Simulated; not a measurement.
Single-point calculation, with input and output: Si2H6ClO2F3

System: Si2H6ClO2F3.
Method: RKS PBE0-D4/def2-TZVPP.

The geometry is the product side of a reaction. The reaction was set up to form Si1–O8, H7–F10 and O2–H9 and to break Si1–O2, H7–O8 and H9–F10 (atoms counted from 1 in the order of the input); sticks are drawn by distance alone. The geometry comes from this level: PBE0-D4/def2-TZVP.

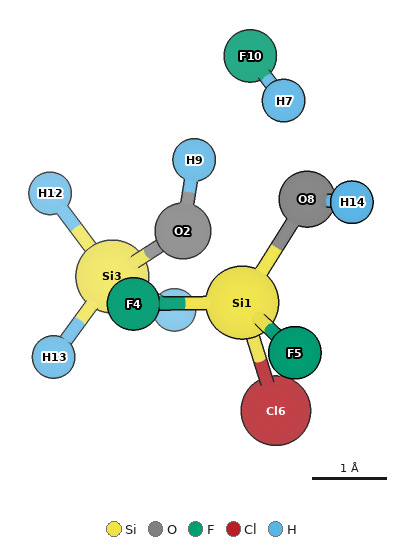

**Figure 1.** The structure as given in the input (ball-and-stick view, seen at a tilt; atoms are numbered from 1 in the order of the input).

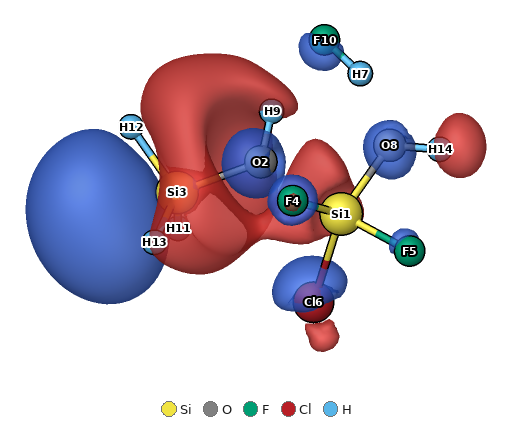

**Figure 2.** The LUMO at ±0.08 Å⁻³ᐟ² (blue and red are the two phases), seen at a tilt. Its weight (Hirshfeld) is mainly on Si3 (50 %). Its energy is −0.46 eV.

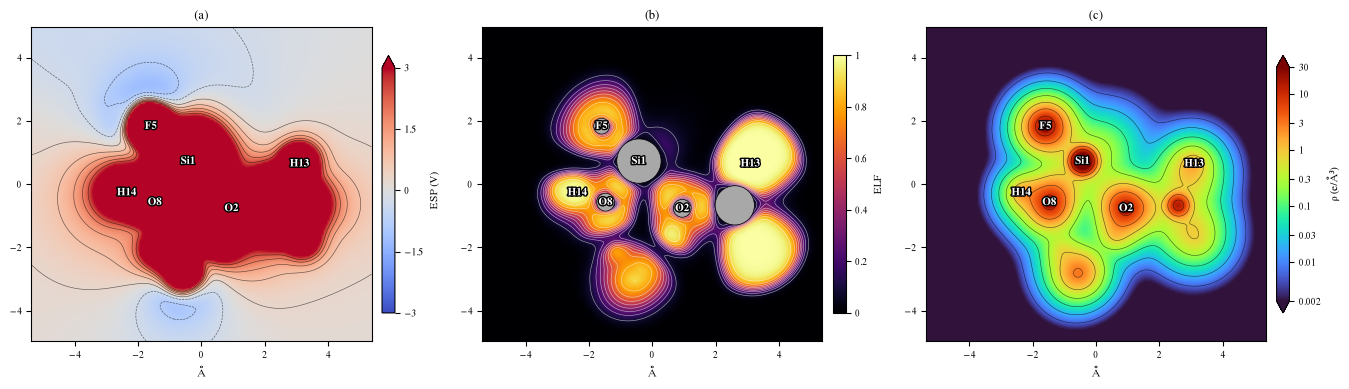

**Figure 3.** (a) electrostatic potential; (b) ELF; (c) electron density on the plane of atoms Si1, O8 and H14. Grey discs, where drawn, cover atomic cores. Atoms in the plane: Si, O, F and H. O–H (0.96 Å): ρ is about 3.8 e/Å³ halfway, with its minimum of 2.5 e/Å³ about 0.8 Å from O; the ELF climbs to about 1 towards the hydrogen, as it does in any bond to H (a covalent bond by its length).

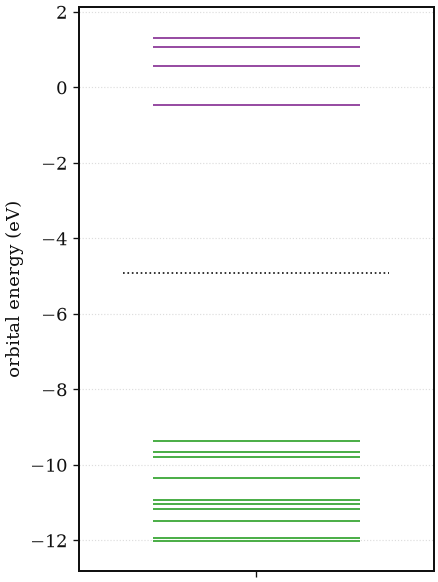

**Figure 4.** Orbital energies near the frontier; the dotted line parts filled from empty levels, and levels within 0.02 eV of each other stand side by side. Highest filled −9.36 eV, lowest empty −0.46 eV, 8.90 eV apart.

The input that produced these results follows, with the program's output.

### Input
```yaml
crystal:
  periodic: [false, false, false]
  atoms:
    - {symbol: Si, position_ang: [-0.221804, 0.641503, 1.266172]}
    - {symbol: O, position_ang: [-0.003590, -0.136179, -0.589840]}
    - {symbol: Si, position_ang: [-1.128982, -0.177864, -1.852480]}
    - {symbol: F, position_ang: [-0.111694, 2.040519, 0.526485]}
    - {symbol: F, position_ang: [-0.295643, 1.199936, 2.781972]}
    - {symbol: Cl, position_ang: [-2.081282, -0.231488, 1.246123]}
    - {symbol: H, position_ang: [2.113950, -0.831584, 0.460492]}
    - {symbol: O, position_ang: [1.172464, -0.242101, 1.534216]}
    - {symbol: H, position_ang: [0.893721, -0.486222, -0.785319]}
    - {symbol: F, position_ang: [2.408168, -1.081679, -0.423042]}
    - {symbol: H, position_ang: [-1.937331, -1.412418, -1.770848]}
    - {symbol: H, position_ang: [-0.314035, -0.177645, -3.090081]}
    - {symbol: H, position_ang: [-1.962019, 1.034332, -1.747028]}
    - {symbol: H, position_ang: [1.468077, -0.139112, 2.443476]}
basis:
  gaussian: {orbitals: def2-TZVPP}
hamiltonian: {xc: pbe0, dispersion: d4}
output: {orbitals: {seedname: orbitals}}
```

Launch command:
```bash
dft run in.yaml --threads 4 --pin off --events-out ev --progress --plain --max-ram 66560MiB --backend cuda --devices 0, --max-vram 37GiB
```

### What the program printed
```
Functional definition: PBE0
  name "PBE0"
  cite "Adamo & Barone, J. Chem. Phys. 110, 6158 (1999) doi:10.1063/1.478522"
  cite "Perdew, Burke & Ernzerhof, Phys. Rev. Lett. 77, 3865 (1996) doi:10.1103/PhysRevLett.77.3865"
  parent pbe
  parameter a = 0.25
  parameter kappa = 0.804
  parameter beta = 0.06672455060314922
  exchange = (1 - a)*pbe_x(kappa = kappa, mu = beta*pi^2/3) + a*exact_x
  correlation = pbe_c(beta = beta)
2031 factors; their error is unknown
mean field evaluation 1: about -40603.0098 eV, gradient 8.0e1 eV
mean field evaluation 2: about -40593.9128 eV, gradient 1.1e2 eV
mean field evaluation 4: about -40611.8740 eV, gradient 4.5e0 eV
mean field evaluation 8: about -40611.9048 eV, gradient 6.8e-2 eV
mean field evaluation 16: about -40612.0105 eV, gradient 1.3e-4 eV
mean field -40612.01046484 eV, -1492.4638567737 hartree, gradient 2.7e-5 eV, S^2 0.000000; 0 other end points of the search recorded, 0 dependent functions left out
reference -40612.01049875 eV, -1492.4638580195 hartree; 47, 47 occupied and 318, 318 virtual orbitals, 2031 factors
Total energy: -40612.35084749 eV, -1492.4763656050 hartree
```

### Summary

| quantity | value |
| --- | --- |
| outcome | converged |
| total energy | −40612.3508 eV |
| mean-field energy | −40612.0105 eV |
| dispersion energy | −0.3403 eV |
| SCF solution under orbital rotations | stable |
| HOMO | −9.36 eV |
| LUMO | −0.46 eV |
| hardware | 4 CPU threads and a GPU, shared host |
| wall time | 8.5 s (CPU time 7 s) |
| peak memory | 0.87 GiB |

Hardware: one NVIDIA H100 GPU, with 4 threads of AMD EPYC 7R13. The machine and GPU were shared, and the program was a development build.
